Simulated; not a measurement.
**Run report: Ti₃AlC₂, geometry relaxation (part 1 of 2)**

- system: Ti₃AlC₂ (12 atoms in the cell)
- method: DFT r2SCAN, scalar-relativistic, plane waves, PAW, no spin polarisation

The structure derives from an entry of the Crystallography Open Database.

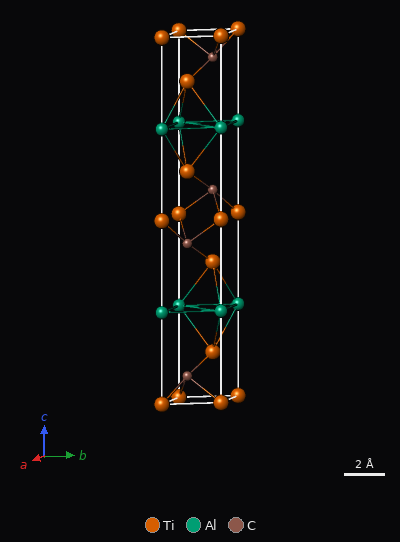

Figure 1. The starting structure (ball-and-stick view of the cell of the calculation, seen slightly off an axis). An atom can appear more than once, as a periodic image.

## Input
```yaml
crystal:
  lattice:
    - [3.069150249, 0.0, 0.0]
    - [-1.5345751245, 2.6579620837, 0.0]
    - [0.0, 0.0, 18.6311491764]
  atoms:
    - { symbol: Ti, position: [0.0, 0.0, 0.0] }
    - { symbol: Ti, position: [0.0, 0.0, 0.5] }
    - { symbol: Ti, position: [0.3333333333, 0.6666666667, 0.1270853724] }
    - { symbol: Ti, position: [0.6666666667, 0.3333333333, 0.6270853724] }
    - { symbol: Ti, position: [0.3333333333, 0.6666666667, 0.3729146276] }
    - { symbol: Ti, position: [0.6666666667, 0.3333333333, 0.8729146276] }
    - { symbol: Al, position: [0.0, 0.0, 0.25] }
    - { symbol: Al, position: [0.0, 0.0, 0.75] }
    - { symbol: C, position: [0.3333333333, 0.6666666667, 0.5693380614] }
    - { symbol: C, position: [0.6666666667, 0.3333333333, 0.0693380614] }
    - { symbol: C, position: [0.3333333333, 0.6666666667, 0.9306619386] }
    - { symbol: C, position: [0.6666666667, 0.3333333333, 0.4306619386] }
basis:
  ecutwfc: 500
kpoints:
  mp_grid: { grid: [15, 15, 2] }
hamiltonian:
  xc: r2scan
scf:
  occupations: { method: gaussian, width: 0.1 }
output:
  forces: true
  stress: true
  eigenvalues: true
relax:
  adjacent_minimum: "off"
  f_tol: 0.005
  max_steps: 80
  cell: { stress_tol: 0.05 }
```

Run as:
```bash
dft run input.yaml --threads 4 --pin off --max-ram 10240MiB --backend cpu --events-out ev --progress --plain --runs-dir out
```

## The program's output
```
Engine: dft, x86_64-unknown-linux-gnu
Pseudopotentials: kind: paw
Pseudopotential: Ti, paw, valence charge 12, recommended cutoff 500 eV (meta_gga), Ti.paw
Pseudopotential: Al, paw, valence charge 3, recommended cutoff 500 eV (meta_gga), Al.paw
Pseudopotential: C, paw, valence charge 4, recommended cutoff 500 eV (meta_gga), C.paw
Functional definition: r2SCAN
  parameter k0 = 0.174
  parameter k1 = 0.065
  parameter a1 = 4.9479
  exchange = r2scan_x(k0 = k0, k1 = k1, a1 = a1)
  correlation = r2scan_c
Crystal: 12 atoms, lattice volume = 151.987 Å³
Basis set: ecut = 500 eV, 3895 PW (Γ), exchange–correlation on 96×96×576 points (64 copies of the dense FFT grid, shifted against one another)
Bands: 59, of which v1, the nominal top of the filled ones, is band 47 counted from 1 (46 counted from 0)
Symmetry: 24 space group operations
Space group: P63/mmc (ITA 194), of the structure as read, at distance tolerance 5.3e-5 Å
k-points: 54 of 450
Non-local potential: Ti, projectors of the file, l = 0: 3, l = 1: 2, l = 2: 3, l = 3: 1
Non-local potential: Al, projectors of the file, l = 0: 2, l = 1: 2, l = 2: 1
Non-local potential: C, projectors of the file, l = 0: 2, l = 1: 2, l = 2: 1
PAW form: soft (Blöchl's): semilocal exchange-correlation on the pseudo side does not see the compensation charge
PAW frozen core: Ti, regenerated for the run's functional (the file was generated under x = pbe(κ = 0.804, μ = 0.2195149727645171), c = pbe(β = 0.06672455060314922))
PAW frozen core: Al, regenerated for the run's functional (the file was generated under x = pbe(κ = 0.804, μ = 0.2195149727645171), c = pbe(β = 0.06672455060314922))
PAW frozen core: C, regenerated for the run's functional (the file was generated under x = pbe(κ = 0.804, μ = 0.2195149727645171), c = pbe(β = 0.06672455060314922))
PAW one-centre angular grid: Ti, 590 points (default); XC on 160 Gauss nodes
PAW one-centre angular grid: Al, 302 points (default); XC on 160 Gauss nodes
PAW one-centre angular grid: C, 302 points (default); XC on 239 of its mesh's 2573 points in the sphere
Initial density: superposition of atomic densities (neutral atoms: chi_scale 0, normalization atom), corrected by the library's trained network
Initial wavefunctions: pseudopotential atomic-orbital guess
Functional: x = r2scan, c = r2scan; τ floored in thin density (d = 2e-4 eV/Å³)
SCF iter   1: F=—  HF=-17124.194476 eV  |F-HF|=—  |Δ(HF+E_count)|=         —  Δρ=1.63e-2  dr2=4.98e-1  dr2_τ=6.44e-1  ethr=1.77e-3  ⟨swp⟩=5.1  Hψ=12712  notcnv=0  defer=13
preconditioner: auto → Kerker (q_TF=auto, 2.518 Å⁻¹)  [metal: Δε(μ)=0.010 eV  Ē_g=6.490 eV  σ=0.100 eV  W_gap=0.06  n_scr=44 (ndim 8)  ℏωp=20.4 eV  f_vac=0.000  D(μ)=3.38/eV (n_scr^D=10)]
SCF iter   2: F=—  HF=-17124.406932 eV  |F-HF|=—  |Δ(HF+E_count)|=   2.12e-1  Δρ=4.50e-3  dr2=3.28e-2  dr2_τ=8.88e-3  ethr=5.29e-4  ⟨swp⟩=3.4  Hψ=6600  notcnv=0  defer=316
SCF iter   3: F=—  HF=-17124.412294 eV  |F-HF|=—  |Δ(HF+E_count)|=   5.36e-3  Δρ=2.68e-3  dr2=1.21e-2  dr2_τ=5.44e-4  ethr=3.49e-5  ⟨swp⟩=1.2  Hψ=2896  notcnv=0  defer=316
SCF iter   4: F=—  HF=-17124.415684 eV  |F-HF|=—  |Δ(HF+E_count)|=   3.39e-3  Δρ=1.23e-3  dr2=6.33e-3  dr2_τ=2.36e-4  ethr=1.28e-5  ⟨swp⟩=2.0  Hψ=3959  notcnv=0  defer=316
SCF iter   5: F=—  HF=-17124.415199 eV  |F-HF|=—  |Δ(HF+E_count)|=   4.85e-4  Δρ=4.32e-4  dr2=6.72e-4  dr2_τ=1.75e-5  ethr=6.73e-6  ⟨swp⟩=2.0  Hψ=3549  notcnv=0  defer=316
SCF iter   6: F=—  HF=-17124.415199 eV  |F-HF|=—  |Δ(HF+E_count)|=   2.78e-7  Δρ=2.33e-4  dr2=1.67e-4  dr2_τ=1.42e-5  ethr=7.15e-7  ⟨swp⟩=2.0  Hψ=4108  notcnv=0  defer=316
SCF iter   7: F=—  HF=-17124.415179 eV  |F-HF|=—  |Δ(HF+E_count)|=   2.02e-5  Δρ=1.04e-4  dr2=3.06e-5  dr2_τ=8.47e-7  ethr=1.78e-7  ⟨swp⟩=2.0  Hψ=3305  notcnv=0  defer=316
SCF iter   8: F=—  HF=-17124.415168 eV  |F-HF|=—  |Δ(HF+E_count)|=   1.14e-5  Δρ=1.52e-5  dr2=4.00e-7  dr2_τ=2.45e-8  ethr=3.25e-8  ⟨swp⟩=2.0  Hψ=4368  notcnv=0  defer=316
SCF iter   9: F=-17124.415168 eV  HF=-17124.415168 eV  |F-HF|=9.00e-9  |Δ(HF+E_count)|=   3.55e-8  Δρ=3.69e-6  dr2=2.50e-8  dr2_τ=9.05e-10  ethr=1.06e-10  ⟨swp⟩=11.1  Hψ=13405  notcnv=0
SCF 1 converged in 9 iterations: F = -17124.415168 eV  dr2 = 2.50e-8
  greatest PAW one-centre occupation: 1.001 electrons in one spin orbital (limit 2), on the Ti atom at site 1 (counted from 0), in its partial waves of l = 1
relax step   1: F+E_penalty+E_count = -17124.41516762 eV  Δ(F+E_penalty+E_count) = +0.000e0 eV  max|allowed force component| = 3.348e-2 eV/Å  Δτ_max = 0.0000 Å  P = -0.004 GPa  Ω = 151.987 Å³  (9 SCF iters, dr2 threshold 1.00e-7 eV, accepted)
Crystal: 12 atoms, lattice volume = 151.996 Å³
Initial density: handed on by an earlier stage of this run
Initial wavefunctions: those handed on with the density
iter 1 solved again at ethr=4.96e-8 eV; its pass at ethr=3.10e-3 eV (dr2=4.67e-5 eV) is discarded
SCF iter   1: F=—  HF=-17124.415274 eV  |F-HF|=—  |Δ(HF+E_count)|=         —  Δρ=1.29e-4  dr2=5.15e-5  dr2_τ=6.06e-5  ethr=4.96e-8  ⟨swp⟩=2.0  Hψ=12216  notcnv=0
preconditioner: auto → Kerker (q_TF=auto, 2.518 Å⁻¹)  [metal: Δε(μ)=0.021 eV  Ē_g=6.324 eV  σ=0.100 eV  W_gap=0.12  n_scr=44 (ndim 8)  ℏωp=20.4 eV  f_vac=0.000  D(μ)=3.84/eV (n_scr^D=12)]
SCF iter   2: F=—  HF=-17124.415272 eV  |F-HF|=—  |Δ(HF+E_count)|=   1.89e-6  Δρ=7.10e-5  dr2=9.89e-6  dr2_τ=5.76e-7  ethr=4.96e-8  ⟨swp⟩=2.0  Hψ=4136  notcnv=0
SCF iter   3: F=—  HF=-17124.415271 eV  |F-HF|=—  |Δ(HF+E_count)|=   1.19e-6  Δρ=3.65e-5  dr2=3.82e-6  dr2_τ=6.66e-8  ethr=1.05e-8  ⟨swp⟩=2.3  Hψ=4097  notcnv=0
SCF iter   4: F=—  HF=-17124.415270 eV  |F-HF|=—  |Δ(HF+E_count)|=   5.16e-7  Δρ=8.64e-6  dr2=2.58e-7  dr2_τ=1.08e-8  ethr=4.06e-9  ⟨swp⟩=2.0  Hψ=4421  notcnv=0
SCF iter   5: F=-17124.415270 eV  HF=-17124.415270 eV  |F-HF|=3.77e-8  |Δ(HF+E_count)|=   7.52e-9  Δρ=3.97e-6  dr2=5.13e-8  dr2_τ=1.94e-9  ethr=7.45e-11  ⟨swp⟩=5.3  Hψ=10738  notcnv=0
SCF 2 converged in 5 iterations: F = -17124.415270 eV  dr2 = 5.13e-8
relax step   2: F+E_penalty+E_count = -17124.41527006 eV  Δ(F+E_penalty+E_count) = -1.024e-4 eV  max|allowed force component| = 9.859e-3 eV/Å  Δτ_max = 0.0013 Å  P = -0.011 GPa  Ω = 151.996 Å³  energy of the carried Pulay correction = -3.864e-6 eV  (5 SCF iters, dr2 threshold 7.01e-8 eV, accepted)
Crystal: 12 atoms, lattice volume = 152.021 Å³
iter 1 solved again at ethr=1.28e-7 eV; its pass at ethr=3.10e-3 eV (dr2=1.20e-4 eV) is discarded
SCF iter   1: F=—  HF=-17124.415217 eV  |F-HF|=—  |Δ(HF+E_count)|=         —  Δρ=1.13e-4  dr2=1.03e-4  dr2_τ=1.50e-4  ethr=1.28e-7  ⟨swp⟩=1.6  Hψ=11424  notcnv=0
preconditioner: auto → Kerker (q_TF=auto, 2.518 Å⁻¹)  [metal: Δε(μ)=0.022 eV  Ē_g=6.325 eV  σ=0.100 eV  W_gap=0.12  n_scr=44 (ndim 8)  ℏωp=20.4 eV  f_vac=0.000  D(μ)=3.86/eV (n_scr^D=12)]
SCF iter   2: F=—  HF=-17124.415287 eV  |F-HF|=—  |Δ(HF+E_count)|=   6.97e-5  Δρ=6.36e-5  dr2=4.40e-5  dr2_τ=1.98e-7  ethr=1.10e-7  ⟨swp⟩=1.1  Hψ=3300  notcnv=0
SCF iter   3: F=—  HF=-17124.415282 eV  |F-HF|=—  |Δ(HF+E_count)|=   4.43e-6  Δρ=5.68e-5  dr2=1.36e-5  dr2_τ=6.62e-7  ethr=4.68e-8  ⟨swp⟩=2.0  Hψ=4077  notcnv=0
SCF iter   4: F=—  HF=-17124.415284 eV  |F-HF|=—  |Δ(HF+E_count)|=   2.01e-6  Δρ=1.81e-5  dr2=5.18e-7  dr2_τ=2.22e-8  ethr=1.44e-8  ⟨swp⟩=2.0  Hψ=4161  notcnv=0
SCF iter   5: F=—  HF=-17124.415271 eV  |F-HF|=—  |Δ(HF+E_count)|=   1.39e-5  Δρ=1.12e-5  dr2=7.58e-7  dr2_τ=2.17e-8  ethr=5.51e-10  ⟨swp⟩=2.1  Hψ=4563  notcnv=0
SCF iter   6: F=—  HF=-17124.415270 eV  |F-HF|=—  |Δ(HF+E_count)|=   6.01e-8  Δρ=3.53e-6  dr2=2.68e-8  dr2_τ=2.48e-9  ethr=5.51e-10  ⟨swp⟩=2.0  Hψ=4081  notcnv=0
SCF iter   7: F=-17124.415270 eV  HF=-17124.415270 eV  |F-HF|=2.21e-9  |Δ(HF+E_count)|=  6.40e-10  Δρ=1.29e-6  dr2=4.36e-9  dr2_τ=1.61e-10  ethr=6.46e-12  ⟨swp⟩=4.7  Hψ=10155  notcnv=0
SCF 3 converged in 7 iterations: F = -17124.415270 eV  dr2 = 4.36e-9
relax step   3: F+E_penalty+E_count = -17124.41527044 eV  Δ(F+E_penalty+E_count) = -3.836e-7 eV  max|allowed force component| = 4.036e-3 eV/Å  Δτ_max = 0.0008 Å  P = -0.008 GPa  Ω = 152.021 Å³  energy of the carried Pulay correction = -1.447e-5 eV  (7 SCF iters, dr2 threshold 6.08e-9 eV, accepted)
Initial wavefunctions: pseudopotential atomic-orbital guess (no wavefunctions were taken with the density)
iter 1 solved again at ethr=1.80e-7 eV; its pass at ethr=3.10e-3 eV (dr2=1.69e-4 eV) is discarded
SCF iter   1: F=—  HF=-17124.415288 eV  |F-HF|=—  |Δ(HF+E_count)|=         —  Δρ=1.32e-6  dr2=5.18e-9  dr2_τ=2.89e-10  ethr=1.80e-7  ⟨swp⟩=3.0  Hψ=19702  notcnv=0
eigensolver tolerance schedule: the retry pair's looser diagonalisation over-reported the residual by 32591.13 of it (diagonalisation noise at an unbounded share of the residual, at the tolerance the schedule requests for it); recorded, not acted on — ethr = c·dr2/N_el stays at c = 1.0e-1
SCF iter   2: F=—  HF=-17124.415278 eV  |F-HF|=—  |Δ(HF+E_count)|=   9.87e-6  Δρ=7.29e-7  dr2=8.00e-10  dr2_τ=6.76e-11  ethr=5.51e-12  ⟨swp⟩=3.3  Hψ=6839  notcnv=0
SCF iter   3: F=—  HF=-17124.415278 eV  |F-HF|=—  |Δ(HF+E_count)|=  5.28e-10  Δρ=4.29e-7  dr2=6.26e-10  dr2_τ=2.02e-11  ethr=1.00e-12  ⟨swp⟩=2.0  Hψ=4381  notcnv=0
SCF iter   4: F=-17124.415278 eV  HF=-17124.415278 eV  |F-HF|=1.82e-11  |Δ(HF+E_count)|=  1.09e-10  Δρ=1.77e-7  dr2=6.30e-11  dr2_τ=5.45e-12  ethr=1.00e-12  ⟨swp⟩=5.2  Hψ=12186  notcnv=0
SCF 4 converged in 4 iterations: F = -17124.415278 eV  dr2 = 6.30e-11
relax step   4: F+E_penalty+E_count = -17124.41527777 eV  Δ(F+E_penalty+E_count) = -7.325e-6 eV  max|allowed force component| = 4.076e-3 eV/Å  Δτ_max = 0.0000 Å  P = -0.008 GPa  Ω = 152.021 Å³  stress off target by 1.33e-2 GPa  SCF on the basis re-selected at this cell (its energy is not comparable with the rows above)  (4 SCF iters)
```

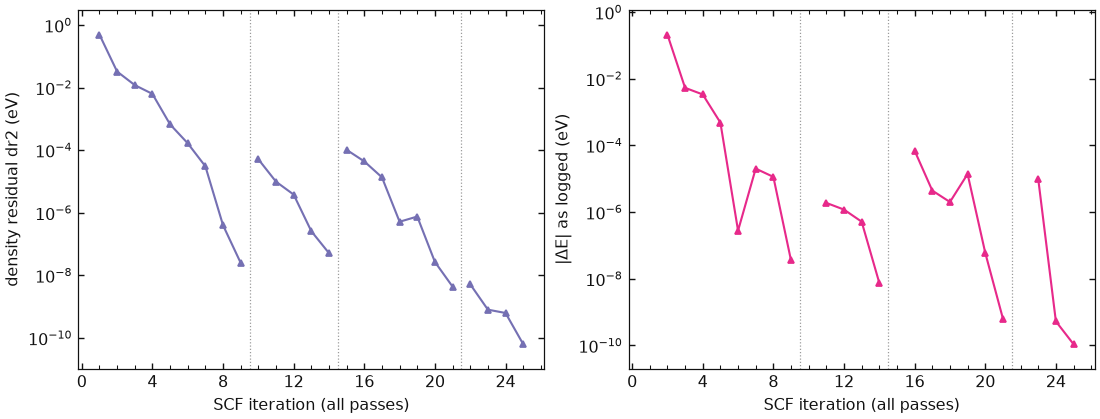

Figure 2. Convergence of the self-consistent field: density residual dr2 and size of the energy change against the SCF iteration. The dotted lines part the SCF passes of the relaxation: geometry steps, rejected trials and re-solves on a re-selected basis. The passes take 9, 5, 7 and 4 iterations.

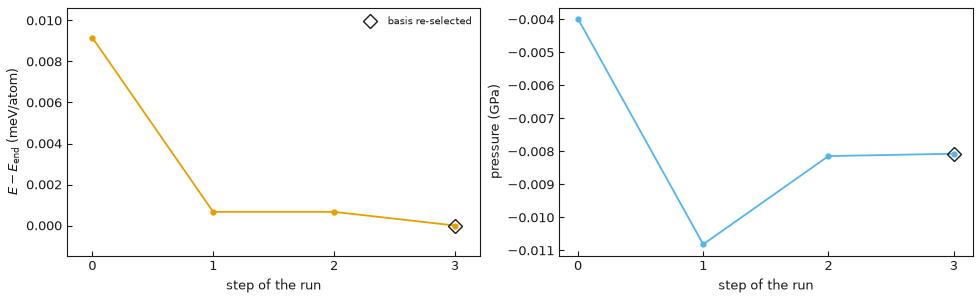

Figure 3. Progress of the relaxation, step by step (the first geometry is step 0 here and step 1 in the log). After 2 geometry steps the energy has fallen by next to nothing (0.0 meV per atom). The largest force component goes from 0.033 to 0.0041 eV/Å. The pressure goes from 0.00 to −0.01 GPa. The atoms keep their places (all moves are under 0.005 Å). The lattice vectors keep their values. The space group stays P6_3/mmc (No. 194). A last SCF at the same geometry on a re-selected plane-wave basis shifts the energy by next to nothing (0.0 meV per atom). (Atoms are counted from 1 in the order of the input.)

```
basis re-selected at this cell: Δ(F+E_penalty+E_count) = -7.325e-6 eV, ΔP = +0.000 GPa vs the last step (what re-selecting the basis moved, of the pressure what is left beyond the Pulay correction that the steps carried, after the strain that the cell walked since its last selection, with what the two solves' SCF thresholds leave and, on support functions, any second-order correction that the steps lacked; it is no measure of the basis error at this ecutwfc). This SCF's stress stands 1.33e-2 GPa from its target on what of the cell is left free (relax.cell.stress_tol is 5.00e-2 GPa) and its largest allowed force component is 4.08e-3 eV/Å (relax.f_tol is 5.00e-3 eV/Å): within both
SCF converged after 4 iterations
Free energy (F): -17124.415278 eV
Harris-Foulkes:  -17124.415278 eV  (|F-HF|=1.82e-11)
Internal energy: -17124.396067 eV  (E = F + TS)
E sigma→0 (E₀):  -17124.405672 eV
Entropy (-TS):   -0.019211 eV (-1.601 meV/atom)
Fermi energy:    12.439657 eV
```

Cost: the r2SCAN cell relaxation behind this (12 atoms in its input) took 1.7 min on 4 threads of Intel Xeon at 2.5 GHz (Skylake/Cascade Lake), with a peak memory of 1.2 GiB. The host was shared with other jobs. The program was a development build.
